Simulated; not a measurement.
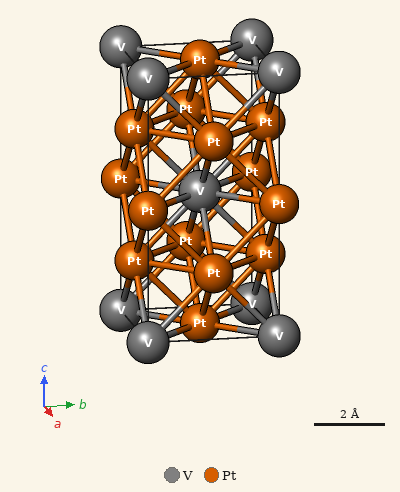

Fig. 1: The input geometry (ball-and-stick view of the cell 2 times as large as that of the calculation, set on its symmetry axes, seen slightly off an axis). An atom can appear more than once, as a periodic image.

VPt$_{3}$: single-point calculation

VPt$_{3}$ (I4/mmm, 4 atoms in the cell), computed with DFT PBE, scalar-relativistic, plane waves, PAW, spin-polarised.

The structure derives from an entry of the Crystallography Open Database. Figures and captions count atoms from 1; the log counts them from 0 in places.

**Log**
```
Engine: dft, x86_64-unknown-linux-gnu
Pseudopotentials: kind: paw
Pseudopotential: V, paw, valence charge 13, recommended cutoff 420 eV (normal), V.paw
Pseudopotential: Pt, paw, valence charge 18, recommended cutoff 420 eV (normal), Pt.paw
Functional definition: PBE
  parameter kappa = 0.804
  parameter beta = 0.06672455060314922
  exchange = pbe_x(kappa = kappa, mu = beta*pi^2/3)
  correlation = pbe_c(beta = beta)
Crystal: 4 atoms, lattice volume = 57.448 Å³
Basis set: ecut = 420 eV, 1113 PW (Γ), exchange–correlation on 64×64×64 points (8 copies of the dense FFT grid, shifted against one another)
Bands: 41, of which v1, the nominal top of the filled ones, is band 34 counted from 1 (33 counted from 0)
Symmetry: 16 space group operations
Space group: I4/mmm (ITA 139), of the structure as read, at distance tolerance 3.9e-5 Å
Magnetic group: BNS 139.531 (UNI 1191), of the structure as read, at distance tolerance 3.9e-5 Å
k-points: 163 of 1728
Non-local potential: V, projectors of the file, l = 0: 3, l = 1: 2, l = 2: 3, l = 3: 1
Non-local potential: Pt, projectors of the file, l = 0: 3, l = 1: 2, l = 2: 2, l = 3: 1
PAW form: soft (Blöchl's): semilocal exchange-correlation on the pseudo side does not see the compensation charge
PAW one-centre angular grid: V, 590 points (default); XC on 64 Gauss nodes
PAW one-centre angular grid: Pt, 590 points (default); XC on 64 Gauss nodes
Initial density: superposition of atomic densities (chi_scale 0.1, normalization cell, long waves kept (reshape's long-wave potential 0.00 eV rms))
Starting moments: Σ|m| = 1 μB on 1 of 4 sites
Initial wavefunctions: pseudopotential atomic-orbital guess
Functional: x = pbe(κ = 0.804, μ = 0.2195149727645171), c = pbe(β = 0.06672455060314922)
SCF iter   1: F=—  HF=-40485.814948 eV  |F-HF|=—  |Δ(HF+E_count)|=         —  Δρ=7.72e-2 (↑7.72e-2 ↓7.68e-2)  dr2=2.03e1  dr2_m=1.93e-2  M=0.756 μB ∫|m|=0.983 μB  β_m=0.30  ethr=3.10e-3  ⟨swp⟩=5.3  Hψ=41845  notcnv=0  defer=2
Mixer restart at iter 1: flushing history
preconditioner: auto → Kerker (q_TF=auto, 2.799 Å⁻¹)  [metal: Δε(μ)=0.003 eV  Ē_g=6.667 eV  σ=0.050 eV  W_gap=0.04  n_scr=14 (ndim 8)  ℏωp=29.0 eV  f_vac=0.000  D(μ)=4.24/eV (n_scr^D=44)]
spin=Collinear: Kerker preconditioning applied to the charge; magnetization (m = ρ↑ − ρ↓) channel mixes plain (no charge-response kernel on spin).
SCF iter   2: F=—  HF=-40484.495041 eV  |F-HF|=—  |Δ(HF+E_count)|=    1.32e0  Δρ=4.54e-2 (↑4.49e-2 ↓4.54e-2)  dr2=7.21e0  dr2_m=2.00e-2  M=0.682 μB ∫|m|=0.929 μB  β_m=0.49  ethr=3.10e-3  ⟨swp⟩=2.0  Hψ=22548  notcnv=0  defer=539
SCF iter   3: F=—  HF=-40483.153970 eV  |F-HF|=—  |Δ(HF+E_count)|=    1.34e0  Δρ=1.14e-2 (↑1.14e-2 ↓9.28e-3)  dr2=1.72e-1  dr2_m=6.12e-3  M=0.631 μB ∫|m|=0.859 μB  β_m=0.68  ethr=3.10e-3  ⟨swp⟩=2.2  Hψ=21306  notcnv=0  defer=537
SCF iter   4: F=—  HF=-40483.193773 eV  |F-HF|=—  |Δ(HF+E_count)|=   3.98e-2  Δρ=9.56e-3 (↑9.56e-3 ↓3.35e-3)  dr2=7.44e-2  dr2_m=8.29e-3  M=0.559 μB ∫|m|=0.759 μB  β_m=0.69  ethr=2.57e-4  ⟨swp⟩=3.0  Hψ=26127  notcnv=0  defer=518
SCF iter   5: F=—  HF=-40483.212393 eV  |F-HF|=—  |Δ(HF+E_count)|=   1.86e-2  Δρ=3.22e-3 (↑3.22e-3 ↓1.07e-3)  dr2=9.45e-3  dr2_m=1.27e-3  M=0.551 μB ∫|m|=0.742 μB  β_m=0.84  ethr=1.11e-4  ⟨swp⟩=2.1  Hψ=22005  notcnv=0  defer=518
SCF iter   6: F=—  HF=-40483.211145 eV  |F-HF|=—  |Δ(HF+E_count)|=   1.25e-3  Δρ=1.00e-3 (↑1.00e-3 ↓5.44e-4)  dr2=1.48e-3  dr2_m=4.47e-5  M=0.558 μB ∫|m|=0.747 μB  β_m=0.92  ethr=1.41e-5  ⟨swp⟩=2.0  Hψ=25644  notcnv=0  defer=518
SCF iter   7: F=—  HF=-40483.211484 eV  |F-HF|=—  |Δ(HF+E_count)|=   3.39e-4  Δρ=5.85e-4 (↑5.85e-4 ↓2.49e-4)  dr2=5.44e-4  dr2_m=2.13e-5  M=0.559 μB ∫|m|=0.746 μB  β_m=0.96  ethr=2.21e-6  ⟨swp⟩=1.6  Hψ=13979  notcnv=0  defer=518
SCF iter   8: F=—  HF=-40483.211470 eV  |F-HF|=—  |Δ(HF+E_count)|=   1.37e-5  Δρ=2.34e-4 (↑2.34e-4 ↓1.11e-4)  dr2=6.21e-5  dr2_m=7.94e-6  M=0.555 μB ∫|m|=0.741 μB  β_m=0.82  ethr=8.12e-7  ⟨swp⟩=2.1  Hψ=19650  notcnv=0  defer=518
SCF iter   9: F=—  HF=-40483.211466 eV  |F-HF|=—  |Δ(HF+E_count)|=   4.65e-6  Δρ=1.20e-4 (↑1.20e-4 ↓2.80e-5)  dr2=1.12e-5  dr2_m=1.90e-6  M=0.556 μB ∫|m|=0.740 μB  β_m=0.91  ethr=9.26e-8  ⟨swp⟩=1.3  Hψ=13580  notcnv=0  defer=518
SCF iter  10: F=—  HF=-40483.211466 eV  |F-HF|=—  |Δ(HF+E_count)|=   2.61e-7  Δρ=1.95e-5 (↑1.27e-5 ↓1.95e-5)  dr2=3.18e-7  dr2_m=9.62e-8  M=0.556 μB ∫|m|=0.740 μB  β_m=0.96  ethr=1.68e-8  ⟨swp⟩=2.0  Hψ=19721  notcnv=0  defer=518
SCF iter  11: F=—  HF=-40483.211466 eV  |F-HF|=—  |Δ(HF+E_count)|=  4.37e-10  Δρ=3.43e-6 (↑3.43e-6 ↓1.75e-6)  dr2=8.56e-9  dr2_m=1.39e-9  M=0.555 μB ∫|m|=0.739 μB  β_m=0.98  ethr=4.75e-10  ⟨swp⟩=2.1  Hψ=19898  notcnv=0  defer=518
SCF iter  12: F=—  HF=-40483.211466 eV  |F-HF|=—  |Δ(HF+E_count)|=   2.53e-9  Δρ=1.35e-6 (↑1.04e-6 ↓1.35e-6)  dr2=3.64e-10  dr2_m=6.73e-10  M=0.555 μB ∫|m|=0.739 μB  β_m=0.99  ethr=1.28e-11  ⟨swp⟩=2.0  Hψ=20788  notcnv=0  defer=518
SCF iter  13: F=-40483.211466 eV  HF=-40483.211466 eV  |F-HF|=1.25e-8  |Δ(HF+E_count)|=  6.77e-10  Δρ=2.72e-6 (↑2.72e-6 ↓1.20e-6)  dr2=1.33e-8  dr2_m=3.58e-10  M=0.555 μB ∫|m|=0.739 μB  ethr=1.00e-12  ⟨swp⟩=6.8  Hψ=46140  notcnv=0
SCF 1 converged in 13 iterations: F = -40483.211466 eV  dr2 = 1.33e-8
  greatest PAW one-centre occupation: 1.000 electrons in one spin orbital (limit 2), on the Pt atom at site 2 (counted from 0), in its partial waves of l = 0
```

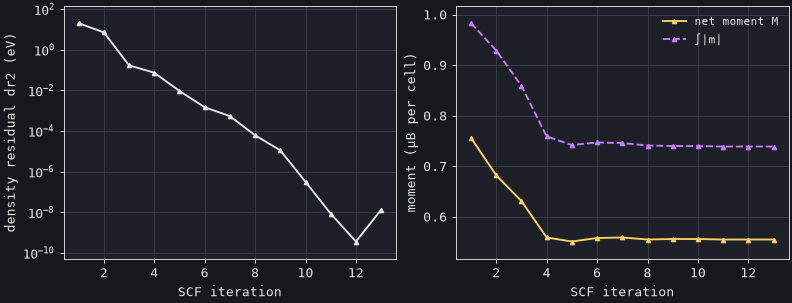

Fig. 2: Convergence of the self-consistent field: density residual dr2 and magnetic moment against the SCF iteration. The residual comes down, with one marked jump up, by a factor of about 40, at step 13. The net moment goes from 0.8 to 0.6 μB per cell.

```
SCF converged after 13 iterations
Magnetization: 0.5554 μB (33.7777 up, 33.2223 down)
Absolute magnetization: 0.7405 μB (∫|ρ↑−ρ↓|, with the PAW one-centre terms)
Spin contamination: 0.0432 ħ² per cell (⟨S²⟩ above its minimum at these occupations)
Per-site moments (μB) at R_I (Å): [(0.576016426318619, 1.1197653555469307), (-0.023302511642281188, 1.1197653555469307), (-0.023302511642281185, 1.1197653555469307), (-0.028212492688608926, 1.1197653555469307)]
Free energy (F): -40483.211466 eV
Harris-Foulkes:  -40483.211466 eV  (|F-HF|=1.25e-8)
Internal energy: -40483.206398 eV  (E = F + TS)
E sigma→0 (E₀):  -40483.208932 eV
Entropy (-TS):   -0.005068 eV (-1.267 meV/atom)
Fermi energy:    22.758886 eV
--- Per-component energies (eV) ---
  E_band       = -515.398410
  E_kinetic    = 2253.984000
  E_local      = -5247.572547  (includes V_loc(G=0)·N_el)
  E_nonlocal   = 549.901767
  E_hartree    = 2034.716080
  E_xc         = -919.555309
  E_vxc        = -1078.960769  (∫ρ·V_xc dr)
  E_paw        = -29473.675644  (= ΣΔE_a)
  E_vpaw       = -1062.183590  (= ΣTr[D̂ρ^β])
  E_aug_tail   = 0.000802  (compensation charges beyond the density's cutoff)
  E_ewald      = -9681.005547
  E_smearing   = -0.005068  (= −TS)
  E_closure    = 0.000000  (closes the sum)
  Σ components = -40483.211466   (vs F -40483.211466, Δ=0.00e0)
--- Forces (eV/Å), atoms counted from 1 ---
  atom   1  V     -0.00000000    -0.00000000    -0.00000000
  atom   2  Pt    -0.00000000     0.00000000    -0.00000000
  atom   3  Pt     0.00000000     0.00000000     0.00000000
  atom   4  Pt     0.00000000    -0.00000000     0.00000000
  max |Σ_I F_I| component: 7.63e-17 eV/Å
--- Stress (GPa, compression-positive) ---
       11.007683       0.000000      -0.000000
        0.000000      11.007683       0.000000
       -0.000000       0.000000      11.503321
  P = ⅓ Tr σ = 11.1729 GPa (111.729 kbar)
--- Band table (eV; the first three rows and the last of 326) ---
  k-point 0 ↑: bands = ["-76.0477", "-76.0159", "-75.7939", "-42.3836", "-30.4082", "-30.4082", "-30.3625", "-30.2049", "-30.1695", "-30.1695", "-30.0125", "-30.0125", "-29.9063", "-16.2038", "-16.2038", "-16.1951", "12.6848", "15.7331", "16.1515", "16.5616", "17.6950", "17.8896", "17.8896", "18.3696", "18.3696", "19.3383", "20.1629", "20.1629", "20.5201", "20.8538", "21.5922", "22.6831", "23.3032", "23.6769", "24.0286", "24.0286", "24.4134", "24.4763", "30.5343", "30.7017", "30.8616"]
  k-point 1 ↑: bands = ["-76.0466", "-76.0169", "-75.7940", "-42.3836", "-30.4184", "-30.3878", "-30.3504", "-30.2214", "-30.1835", "-30.1579", "-30.0200", "-30.0081", "-29.9085", "-16.2058", "-16.2040", "-16.1952", "12.8750", "15.8619", "16.2744", "16.6903", "17.7165", "17.7599", "18.0524", "18.2175", "18.3887", "19.4280", "19.9947", "20.0660", "20.6398", "20.8717", "21.4717", "22.7065", "22.8942", "23.0331", "23.5141", "23.9851", "24.1879", "25.8565", "29.2567", "29.9946", "30.2217"]
  k-point 2 ↑: bands = ["-76.0435", "-76.0196", "-75.7942", "-42.3836", "-30.4377", "-30.3319", "-30.3250", "-30.2509", "-30.2274", "-30.1407", "-30.0349", "-29.9972", "-29.9151", "-16.2103", "-16.2048", "-16.1954", "13.4180", "16.1661", "16.6713", "17.0584", "17.2919", "17.7417", "17.9764", "18.4008", "18.4938", "19.6333", "19.8111", "19.9324", "20.4127", "20.8627", "21.1521", "21.9260", "22.6592", "22.7006", "23.1172", "23.7854", "23.8443", "27.5938", "28.6236", "28.8794", "29.0088"]
  k-point 162 ↓: bands = ["-76.0577", "-76.0275", "-75.8125", "-41.7902", "-30.4555", "-30.4555", "-30.2779", "-30.2142", "-30.1401", "-30.1401", "-30.0451", "-30.0451", "-30.0314", "-15.6801", "-15.5825", "-15.5825", "14.8540", "15.4462", "16.0717", "16.1790", "16.2615", "16.2615", "16.8157", "18.4735", "19.4178", "20.4622", "20.4622", "20.6678", "21.7681", "21.7681", "21.7949", "22.5243", "23.2918", "24.1248", "24.3252", "24.3252", "24.3296", "24.8244", "24.8244", "24.9571", "31.9354"]
--- Löwdin populations: 4 sites ---
  site symbol       q [e]    m [muB]
     0      V     12.6454     0.6561
     1     Pt     17.8655    -0.0300
     2     Pt     17.8655    -0.0300
     3     Pt     17.9723    -0.0429
  spilling = 0.009722 (of n_electrons = 67.000000)
```

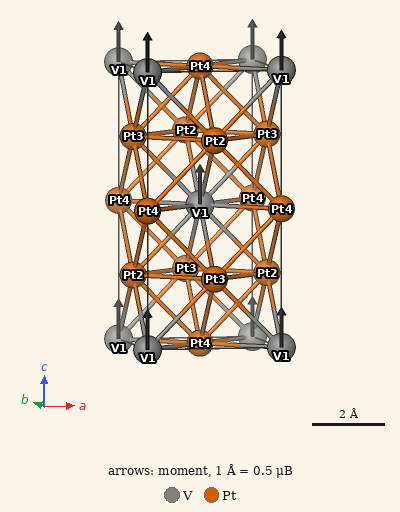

Fig. 3: Magnetic moments of the sites as black arrows (ball-and-stick view of the cell 2 times as large as that of the calculation, set on its symmetry axes, seen at an oblique angle; atoms are numbered from 1 in the order of the input); small moments hardly show. The run is collinear, so the axis drawn is arbitrary. Site moments: V1 (0.58 μB). They are counted near the atoms and needn't add up to the moment of the cell.

This output came from the following input.

**Input file**
```yaml
crystal:
  lattice:
    - [-1.9194998212, 1.9194998212, 3.8979996367]
    - [1.9194998212, -1.9194998212, 3.8979996367]
    - [1.9194998212, 1.9194998212, -3.8979996367]
  atoms:
    - { symbol: V, position: [0.0, 0.0, 0.0], spin: 1.0 }
    - { symbol: Pt, position: [0.75, 0.25, 0.5] }
    - { symbol: Pt, position: [0.25, 0.75, 0.5] }
    - { symbol: Pt, position: [0.5, 0.5, 0.0] }
basis:
  ecutwfc: 420
  ecutrho_ratio: 4
kpoints:
  mp_grid: { grid: [12, 12, 12] }
hamiltonian:
  xc: pbe
scf:
  occupations: { method: gaussian, width: 0.05 }
output:
  forces: true
  stress: true
  eigenvalues: true
  populations: true
magnetization:
  spin_polarized: true
```

Run as:
```bash
dft run input.yaml --threads 4 --pin off --max-ram 9216MiB --backend cpu --events-out ev --progress --plain --runs-dir out
```

**Key numbers**

- outcome: converged
- space group (tolerance 0.01 Å): I4/mmm (139)
- electrons treated: 67
- free energy: −40483.2115 eV
- Fermi energy: 22.759 eV
- gap on the k-point mesh: none (metallic)
- net moment of the cell: 0.56 μB
- integrated absolute moment: 0.74 μB
- pressure: 11.17 GPa
- largest force (length of the vector): under 0.001 eV/Å
- hardware: 4 threads of AMD EPYC (Zen 5), 16 GiB of memory available, shared host
- wall time: 5.5 s (CPU time 20 s)
- peak memory: 0.87 GiB

Spin–orbit coupling is left out, which matters for Pt. The cell is under a pressure of 11.2 GPa at this level, so it is not at its equilibrium volume.
